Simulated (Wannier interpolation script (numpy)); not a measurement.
# The intrinsic spin Hall effect of PdRh

PdRh, trigonal, space group R3̄m (No. 166); a = 2.758 Å and c = 13.486 Å. The run is a PBE calculation with spin–orbit coupling in the unnamed code; Wannier functions (6 × 6 × 6 k-points) carry it to the 66 × 66 × 66 points of the sum, with Fermi occupations at 300 K. σ^z_xy is the flow along x of spin along z, driven by a field along y. Values are in (ħ/e) S/cm and double in the other common unit, ħ/2e. Here x lies along a and z along c.

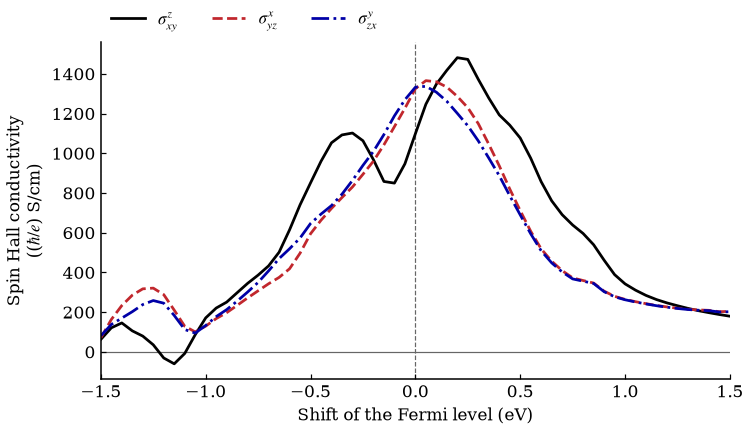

The component σ^z_xy of the neutral crystal, at zero shift, is 1100 (ħ/e) S/cm. It is sensitive to the filling: within 0.1 eV to either side it ranges from 850 to 1350 (ħ/e) S/cm. σ^z_xy changes sign at about −1.20 and −1.10 eV. σ^z_xy lies farthest from zero at +0.20 eV, with 1480 (ħ/e) S/cm. Other potentials or Wannier functions can move such values by a tenth or more. Small kinks in the curve can come from the finite mesh. The other components shown are σ^x_yz = 1330 and σ^y_zx = 1330 (ħ/e) S/cm at the Fermi level, so the response depends on how spin and current lie to the crystal axes. The bands are held fixed while the Fermi level moves. What impurities add to the effect isn't part of this sum. The structure is taken as given: this run doesn't tell whether it is the form that the compound takes at room conditions.

Measured cost: 66 s on 4 threads of Arm Neoverse V2, shared host (Wannier interpolation script, sums over meshes up to 66×66×66, PBE, spin-orbit, PdRh, 2 atoms, k-mesh 6×6×6, cutoff 420 eV). The earlier runs whose files it reads are not counted.
